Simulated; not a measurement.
# FeO: constrained or rigid moments?

FeO (space group R3̄m, No. 166); a = 3.038 Å and c = 7.559 Å. Both sets of couplings belong to the same antiferromagnetic state, computed with PBEsol+U (a plane-wave cutoff of 420 eV and 6 × 12 × 12 k-points for the magnetic cell of 4 atoms), with U = 4.5 eV on Fe d. One comes from small turns of the moments, whose directions were held while everything else could respond; the other from the magnetic force theorem: the moments turn rigidly by small angles and nothing else responds. Energies follow E = −Σ J(ij) e(i)·e(j) with each pair counted twice, so J > 0 favours parallel moments.

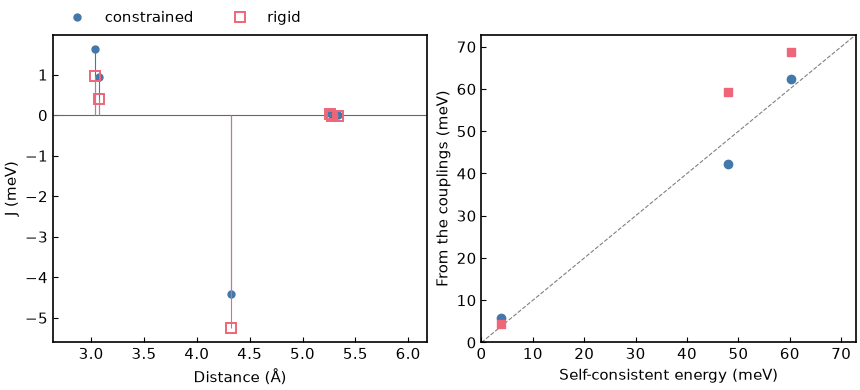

At 4.32 Å, where coupling is strongest, J is −4.41 meV with constrained and −5.26 meV with rigid moments. The second plot sets the energies of three other collinear orders, as the couplings predict them, against self-consistent runs (all per magnetic atom and from this state). The constrained set is off by 5.71 meV at most, the rigid one by 11.4 meV, so for these orders the constrained couplings come closer on the whole. Rigid moments are the cheaper approximation; they can miss the size of a coupling and at times its sign. Whether the real crystal orders in this way isn't compared here.

Measured cost of the runs behind these results (PBEsol+U, spin-polarised, FeO, cutoff 420 eV), all on 4 threads of Intel Xeon 6975P-C (Granite Rapids), shared host:

| run | atoms | k-mesh | runs | wall time |
| --- | --- | --- | --- | --- |
| SCF | 2 | 12×12×12 | 1 | 23 s |
| SCF | 4 | 12×6×12 | 1 | 16 s |
| SCF | 4 | 12×12×6 | 1 | 11 s |
| SCF, exchange couplings and bands, from a saved state | 4 | 6×12×12 | 2 | 19 s to 4.5 min each |

Each time is that of one step. Some steps read the files of earlier runs, which need not all be listed here.
